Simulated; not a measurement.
# Run report: Al3Ni5, geometry relaxation (part 1 of 2)

Al3Ni5 (Cmmm, 8 atoms in the cell), computed with DFT PBE, scalar-relativistic, plane waves, PAW, no spin polarisation.

The structure derives from a Materials Project entry. It belongs to a series of runs on one base structure; here: relaxed ecut: 420 eV. Figures and captions count atoms from 1; the log counts them from 0 in places.

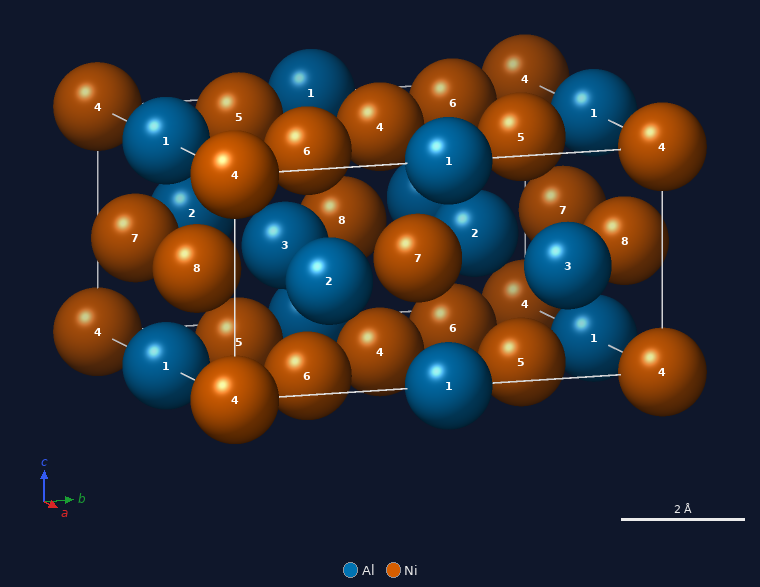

Fig. 1: The input geometry (spheres-only view of the cell 2 times as large as that of the calculation, set on its symmetry axes, seen slightly off an axis; atoms are numbered from 1 in the order of the input). An atom can appear more than once, as a periodic image.

## Input file
```yaml
crystal:
  lattice:
    - [3.2778494058, -3.7004715487, 0.0]
    - [3.2778494058, 3.7004715487, 0.0]
    - [0.0, 0.0, 3.72527337]
  atoms:
    - { symbol: Al, position: [0.5, 0.5, 0.0] }
    - { symbol: Al, position: [0.77873701, 0.22126299, 0.5] }
    - { symbol: Al, position: [0.22126299, 0.77873701, 0.5] }
    - { symbol: Ni, position: [0.0, 0.0, 0.0] }
    - { symbol: Ni, position: [0.0, 0.5, 0.0] }
    - { symbol: Ni, position: [0.5, 0.0, 0.0] }
    - { symbol: Ni, position: [0.27589205, 0.27589205, 0.5] }
    - { symbol: Ni, position: [0.72410795, 0.72410795, 0.5] }
basis:
  ecutwfc: 420
kpoints:
  mp_grid: { grid: [8, 8, 10] }
hamiltonian:
  xc: pbe
scf:
  occupations: { method: gaussian, width: 0.1 }
output:
  forces: true
  stress: true
  eigenvalues: true
relax:
  adjacent_minimum: "off"
  f_tol: 0.01
  max_steps: 60
  cell: { stress_tol: 0.05 }
```

Launched with:
```bash
dft run input.yaml --threads 2 --pin off --max-ram 5120MiB --backend cpu --events-out ev --progress --plain --runs-dir out
```

## What the program printed
```
Engine: dft, x86_64-unknown-linux-gnu
Pseudopotentials: kind: paw
Pseudopotential: Al, paw, valence charge 3, recommended cutoff 420 eV (normal), Al.paw
Pseudopotential: Ni, paw, valence charge 18, recommended cutoff 420 eV (normal), Ni.paw
Functional definition: PBE
  parameter kappa = 0.804
  parameter beta = 0.06672455060314922
  exchange = pbe_x(kappa = kappa, mu = beta*pi^2/3)
  correlation = pbe_c(beta = beta)
Crystal: 8 atoms, lattice volume = 90.372 Å³
Basis set: ecut = 420 eV, 1775 PW (Γ), exchange–correlation on 72×72×50 points (8 copies of the dense FFT grid, shifted against one another)
Bands: 60, of which v1, the nominal top of the filled ones, is band 50 counted from 1 (49 counted from 0)
Symmetry: 8 space group operations
Space group: Cmmm (ITA 65), of the structure as read, at distance tolerance 4.5e-5 Å
k-points: 126 of 640
Non-local potential: Al, projectors of the file, l = 0: 2, l = 1: 2, l = 2: 1
Non-local potential: Ni, projectors of the file, l = 0: 3, l = 1: 2, l = 2: 3, l = 3: 1
PAW form: soft (Blöchl's): semilocal exchange-correlation on the pseudo side does not see the compensation charge
PAW one-centre angular grid: Al, 110 points (default); XC on 64 Gauss nodes
PAW one-centre angular grid: Ni, 590 points (default); XC on 64 Gauss nodes
Initial density: superposition of atomic densities (neutral atoms: chi_scale 0, normalization atom), corrected by the library's trained network
Initial wavefunctions: pseudopotential atomic-orbital guess
Functional: x = pbe(κ = 0.804, μ = 0.2195149727645171), c = pbe(β = 0.06672455060314922)
SCF iter   1: F=—  HF=-30815.553573 eV  |F-HF|=—  |Δ(HF+E_count)|=         —  Δρ=1.00e-2  dr2=7.28e-2  ethr=1.77e-3  ⟨swp⟩=6.0  Hψ=28310  notcnv=0  defer=82
preconditioner: auto → Kerker (q_TF=auto, 2.770 Å⁻¹)  [metal: Δε(μ)=0.005 eV  Ē_g=6.962 eV  σ=0.100 eV  W_gap=0.03  n_scr=34 (ndim 8)  ℏωp=30.0 eV  f_vac=0.000  D(μ)=4.08/eV (n_scr^D=34)]
SCF iter   2: F=—  HF=-30815.547949 eV  |F-HF|=—  |Δ(HF+E_count)|=   5.62e-3  Δρ=3.54e-3  dr2=1.11e-2  ethr=7.35e-5  ⟨swp⟩=1.9  Hψ=9144  notcnv=0  defer=122
SCF iter   3: F=—  HF=-30815.546969 eV  |F-HF|=—  |Δ(HF+E_count)|=   9.79e-4  Δρ=7.42e-4  dr2=7.50e-4  ethr=1.12e-5  ⟨swp⟩=1.4  Hψ=7258  notcnv=0  defer=122
SCF iter   4: F=—  HF=-30815.546926 eV  |F-HF|=—  |Δ(HF+E_count)|=   4.36e-5  Δρ=2.02e-4  dr2=3.49e-5  ethr=7.58e-7  ⟨swp⟩=2.3  Hψ=10706  notcnv=0  defer=122
SCF iter   5: F=—  HF=-30815.547079 eV  |F-HF|=—  |Δ(HF+E_count)|=   1.53e-4  Δρ=1.51e-4  dr2=1.42e-5  ethr=3.52e-8  ⟨swp⟩=2.0  Hψ=11134  notcnv=0  defer=122
SCF iter   6: F=—  HF=-30815.547076 eV  |F-HF|=—  |Δ(HF+E_count)|=   2.88e-6  Δρ=5.17e-5  dr2=2.30e-6  ethr=1.44e-8  ⟨swp⟩=2.0  Hψ=10220  notcnv=0  defer=122
SCF iter   7: F=-30815.547076 eV  HF=-30815.547076 eV  |F-HF|=5.83e-8  |Δ(HF+E_count)|=   2.03e-7  Δρ=7.96e-6  dr2=6.81e-8  ethr=1.01e-10  ⟨swp⟩=8.7  Hψ=38272  notcnv=0
SCF 1 converged in 7 iterations: F = -30815.547076 eV  dr2 = 6.81e-8
  greatest PAW one-centre occupation: 1.001 electrons in one spin orbital (limit 2), on the Ni atom at site 5 (counted from 0), in its partial waves of l = 1
relax step   1: F+E_penalty+E_count = -30815.54707606 eV  Δ(F+E_penalty+E_count) = +0.000e0 eV  max|allowed force component| = 4.178e-2 eV/Å  Δτ_max = 0.0000 Å  P = +6.875 GPa  Ω = 90.372 Å³  (7 SCF iters, dr2 threshold 1.00e-7 eV, accepted)
Crystal: 8 atoms, lattice volume = 92.245 Å³
Basis set: ecut = 420 eV, 1799 PW (Γ), exchange–correlation on 72×72×50 points (8 copies of the dense FFT grid, shifted against one another)
Initial density: handed on by an earlier stage of this run
Initial wavefunctions: those handed on with the density
iter 1 solved again at ethr=5.45e-6 eV; its pass at ethr=3.10e-3 eV (dr2=5.40e-3 eV) is discarded
SCF iter   1: F=—  HF=-30815.604689 eV  |F-HF|=—  |Δ(HF+E_count)|=         —  Δρ=3.21e-3  dr2=5.97e-3  ethr=5.45e-6  ⟨swp⟩=1.9  Hψ=35382  notcnv=0
preconditioner: auto → Kerker (q_TF=auto, 2.761 Å⁻¹)  [metal: Δε(μ)=0.003 eV  Ē_g=6.832 eV  σ=0.100 eV  W_gap=0.02  n_scr=34 (ndim 8)  ℏωp=29.7 eV  f_vac=0.000  D(μ)=4.36/eV (n_scr^D=34)]
SCF iter   2: F=—  HF=-30815.603737 eV  |F-HF|=—  |Δ(HF+E_count)|=   9.52e-4  Δρ=9.38e-4  dr2=5.99e-4  ethr=5.45e-6  ⟨swp⟩=1.3  Hψ=8492  notcnv=0
SCF iter   3: F=—  HF=-30815.603727 eV  |F-HF|=—  |Δ(HF+E_count)|=   1.04e-5  Δρ=2.79e-4  dr2=6.47e-5  ethr=6.05e-7  ⟨swp⟩=1.1  Hψ=7571  notcnv=0
SCF iter   4: F=—  HF=-30815.603713 eV  |F-HF|=—  |Δ(HF+E_count)|=   1.39e-5  Δρ=1.42e-4  dr2=1.90e-5  ethr=6.54e-8  ⟨swp⟩=2.0  Hψ=12047  notcnv=0
SCF iter   5: F=—  HF=-30815.603708 eV  |F-HF|=—  |Δ(HF+E_count)|=   5.00e-6  Δρ=3.38e-5  dr2=1.27e-6  ethr=1.91e-8  ⟨swp⟩=2.0  Hψ=8274  notcnv=0
SCF iter   6: F=-30815.603707 eV  HF=-30815.603707 eV  |F-HF|=1.32e-7  |Δ(HF+E_count)|=   4.74e-7  Δρ=1.37e-5  dr2=1.25e-7  ethr=8.08e-10  ⟨swp⟩=5.2  Hψ=31728  notcnv=0
SCF 2 converged in 6 iterations: F = -30815.603707 eV  dr2 = 1.25e-7
  greatest PAW one-centre occupation: 1.001 electrons in one spin orbital (limit 2), on the Ni atom at site 4 (counted from 0), in its partial waves of l = 1
relax step   2: F+E_penalty+E_count = -30815.60370733 eV  Δ(F+E_penalty+E_count) = -5.663e-2 eV  max|allowed force component| = 2.637e-2 eV/Å  Δτ_max = 0.0052 Å  P = +2.983 GPa  Ω = 92.245 Å³  energy of the carried Pulay correction = -7.231e-4 eV  (6 SCF iters, dr2 threshold 8.00e-7 eV, accepted)
Crystal: 8 atoms, lattice volume = 93.730 Å³
Basis set: ecut = 420 eV, 1843 PW (Γ), exchange–correlation on 72×72×50 points (8 copies of the dense FFT grid, shifted against one another)
iter 1 solved again at ethr=3.23e-6 eV; its pass at ethr=3.10e-3 eV (dr2=3.20e-3 eV) is discarded
SCF iter   1: F=—  HF=-30815.618443 eV  |F-HF|=—  |Δ(HF+E_count)|=         —  Δρ=2.43e-3  dr2=3.47e-3  ethr=3.23e-6  ⟨swp⟩=2.0  Hψ=36932  notcnv=0
preconditioner: auto → Kerker (q_TF=auto, 2.753 Å⁻¹)  [metal: Δε(μ)=0.004 eV  Ē_g=6.729 eV  σ=0.100 eV  W_gap=0.02  n_scr=34 (ndim 8)  ℏωp=29.5 eV  f_vac=0.000  D(μ)=4.38/eV (n_scr^D=34)]
SCF iter   2: F=—  HF=-30815.617897 eV  |F-HF|=—  |Δ(HF+E_count)|=   5.46e-4  Δρ=7.23e-4  dr2=3.70e-4  ethr=3.23e-6  ⟨swp⟩=1.1  Hψ=7767  notcnv=0
SCF iter   3: F=—  HF=-30815.617971 eV  |F-HF|=—  |Δ(HF+E_count)|=   7.38e-5  Δρ=2.19e-4  dr2=4.55e-5  ethr=3.74e-7  ⟨swp⟩=1.1  Hψ=7648  notcnv=0
SCF iter   4: F=—  HF=-30815.617960 eV  |F-HF|=—  |Δ(HF+E_count)|=   1.04e-5  Δρ=1.22e-4  dr2=1.57e-5  ethr=4.59e-8  ⟨swp⟩=2.1  Hψ=10826  notcnv=0
SCF iter   5: F=—  HF=-30815.617956 eV  |F-HF|=—  |Δ(HF+E_count)|=   3.94e-6  Δρ=3.23e-5  dr2=1.23e-6  ethr=1.59e-8  ⟨swp⟩=2.0  Hψ=8124  notcnv=0
SCF iter   6: F=-30815.617956 eV  HF=-30815.617956 eV  |F-HF|=8.88e-8  |Δ(HF+E_count)|=   3.91e-7  Δρ=1.15e-5  dr2=8.64e-8  ethr=8.08e-10  ⟨swp⟩=5.2  Hψ=31601  notcnv=0
SCF 3 converged in 6 iterations: F = -30815.617956 eV  dr2 = 8.64e-8
relax step   3: F+E_penalty+E_count = -30815.61795592 eV  Δ(F+E_penalty+E_count) = -1.425e-2 eV  max|allowed force component| = 3.995e-3 eV/Å  Δτ_max = 0.0035 Å  P = +0.176 GPa  Ω = 93.730 Å³  energy of the carried Pulay correction = -1.286e-3 eV  (6 SCF iters, dr2 threshold 8.00e-7 eV, accepted)
Crystal: 8 atoms, lattice volume = 93.830 Å³
iter 1 solved again at ethr=4.73e-7 eV; its pass at ethr=3.10e-3 eV (dr2=4.68e-4 eV) is discarded
SCF iter   1: F=—  HF=-30815.618041 eV  |F-HF|=—  |Δ(HF+E_count)|=         —  Δρ=7.49e-4  dr2=4.34e-4  ethr=4.73e-7  ⟨swp⟩=2.0  Hψ=31221  notcnv=0
preconditioner: auto → Kerker (q_TF=auto, 2.753 Å⁻¹)  [metal: Δε(μ)=0.005 eV  Ē_g=6.716 eV  σ=0.100 eV  W_gap=0.03  n_scr=34 (ndim 8)  ℏωp=29.4 eV  f_vac=0.000  D(μ)=4.27/eV (n_scr^D=34)]
SCF iter   2: F=—  HF=-30815.618027 eV  |F-HF|=—  |Δ(HF+E_count)|=   1.43e-5  Δρ=2.84e-4  dr2=7.90e-5  ethr=4.39e-7  ⟨swp⟩=1.0  Hψ=7560  notcnv=0
SCF iter   3: F=—  HF=-30815.618207 eV  |F-HF|=—  |Δ(HF+E_count)|=   1.80e-4  Δρ=7.65e-5  dr2=7.54e-6  ethr=7.98e-8  ⟨swp⟩=1.0  Hψ=7560  notcnv=0
SCF iter   4: F=—  HF=-30815.618206 eV  |F-HF|=—  |Δ(HF+E_count)|=   5.71e-7  Δρ=2.91e-5  dr2=5.13e-7  ethr=7.62e-9  ⟨swp⟩=1.8  Hψ=8506  notcnv=0
iter 5 did not close the SCF: its close was put off for the readings that it lacked (scf_convergence_deferred on its scf_iter line)
SCF iter   5: F=-30815.618206 eV  HF=-30815.618206 eV  |F-HF|=1.08e-7  |Δ(HF+E_count)|=   9.39e-8  Δρ=1.40e-5  dr2=1.01e-7  ethr=5.19e-10  ⟨swp⟩=2.0  Hψ=13292  notcnv=0
SCF iter   6: F=-30815.618206 eV  HF=-30815.618206 eV  |F-HF|=8.28e-9  |Δ(HF+E_count)|=   2.33e-8  Δρ=3.68e-6  dr2=1.03e-8  ethr=1.02e-10  ⟨swp⟩=3.1  Hψ=24347  notcnv=0
SCF 4 converged in 6 iterations: F = -30815.618206 eV  dr2 = 1.03e-8
relax step   4: F+E_penalty+E_count = -30815.61820631 eV  Δ(F+E_penalty+E_count) = -2.504e-4 eV  max|allowed force component| = 3.336e-3 eV/Å  Δτ_max = 0.0006 Å  P = -0.002 GPa  Ω = 93.830 Å³  energy of the carried Pulay correction = -1.324e-3 eV  (6 SCF iters, dr2 threshold 3.15e-7 eV, accepted)
Basis set: ecut = 420 eV, 1843 PW (Γ), exchange–correlation on 72×72×54 points (8 copies of the dense FFT grid, shifted against one another)
Initial wavefunctions: pseudopotential atomic-orbital guess (no wavefunctions were taken with the density)
iter 1 solved again at ethr=2.88e-7 eV; its pass at ethr=3.10e-3 eV (dr2=2.85e-4 eV) is discarded
SCF iter   1: F=—  HF=-30815.618514 eV  |F-HF|=—  |Δ(HF+E_count)|=         —  Δρ=6.85e-4  dr2=9.49e-6  ethr=2.88e-7  ⟨swp⟩=3.0  Hψ=47300  notcnv=0
preconditioner: auto → Kerker (q_TF=auto, 2.753 Å⁻¹)  [metal: Δε(μ)=0.004 eV  Ē_g=6.716 eV  σ=0.100 eV  W_gap=0.02  n_scr=34 (ndim 8)  ℏωp=29.4 eV  f_vac=0.000  D(μ)=4.29/eV (n_scr^D=34)]
SCF iter   2: F=—  HF=-30815.619357 eV  |F-HF|=—  |Δ(HF+E_count)|=   8.43e-4  Δρ=3.48e-4  dr2=2.45e-6  ethr=9.59e-9  ⟨swp⟩=1.2  Hψ=7635  notcnv=0
SCF iter   3: F=—  HF=-30815.619584 eV  |F-HF|=—  |Δ(HF+E_count)|=   2.27e-4  Δρ=1.59e-5  dr2=4.50e-8  ethr=2.48e-9  ⟨swp⟩=1.0  Hψ=7560  notcnv=0
SCF iter   4: F=—  HF=-30815.619584 eV  |F-HF|=—  |Δ(HF+E_count)|=   2.61e-7  Δρ=1.25e-6  dr2=1.13e-9  ethr=4.55e-11  ⟨swp⟩=2.0  Hψ=13755  notcnv=0
SCF iter   5: F=—  HF=-30815.619584 eV  |F-HF|=—  |Δ(HF+E_count)|=  2.84e-10  Δρ=4.78e-7  dr2=1.48e-10  ethr=1.14e-12  ⟨swp⟩=2.0  Hψ=11022  notcnv=0
SCF iter   6: F=-30815.619584 eV  HF=-30815.619584 eV  |F-HF|=2.18e-11  |Δ(HF+E_count)|=  1.46e-11  Δρ=1.11e-7  dr2=1.42e-11  ethr=1.00e-12  ⟨swp⟩=4.4  Hψ=27653  notcnv=0
SCF 5 converged in 6 iterations: F = -30815.619584 eV  dr2 = 1.42e-11
relax step   5: F+E_penalty+E_count = -30815.61958434 eV  Δ(F+E_penalty+E_count) = -1.378e-3 eV  max|allowed force component| = 3.250e-3 eV/Å  Δτ_max = 0.0000 Å  P = +0.010 GPa  Ω = 93.830 Å³  stress off target by 3.81e-2 GPa  SCF on the basis re-selected at this cell (its energy is not comparable with the rows above)  (6 SCF iters)
```

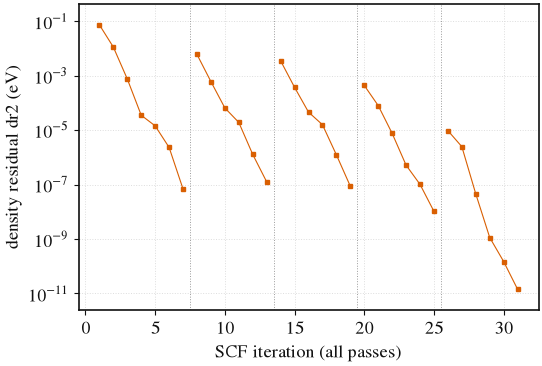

Fig. 2: Convergence of the self-consistent field: density residual dr2 against the SCF iteration. The dotted lines part the SCF passes of the relaxation: geometry steps, rejected trials and re-solves on a re-selected basis. The 5 passes take 6 to 7 iterations each, 31 in all.

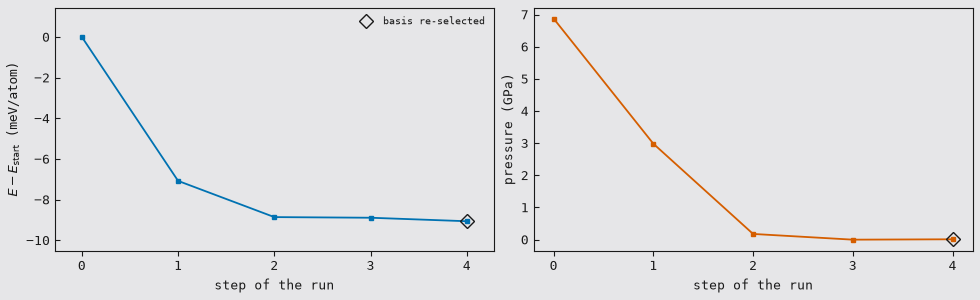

Fig. 3: Progress of the relaxation, step by step (the first geometry is step 0 here and step 1 in the log).

Timing: the PBE cell relaxation behind this (8 atoms in its input) needed 3.5 min (wall time) on 2 threads of Intel Xeon at 2.5 GHz (Skylake/Cascade Lake), with a peak memory of 0.79 GiB. The host was shared with other jobs. The program was a development build.
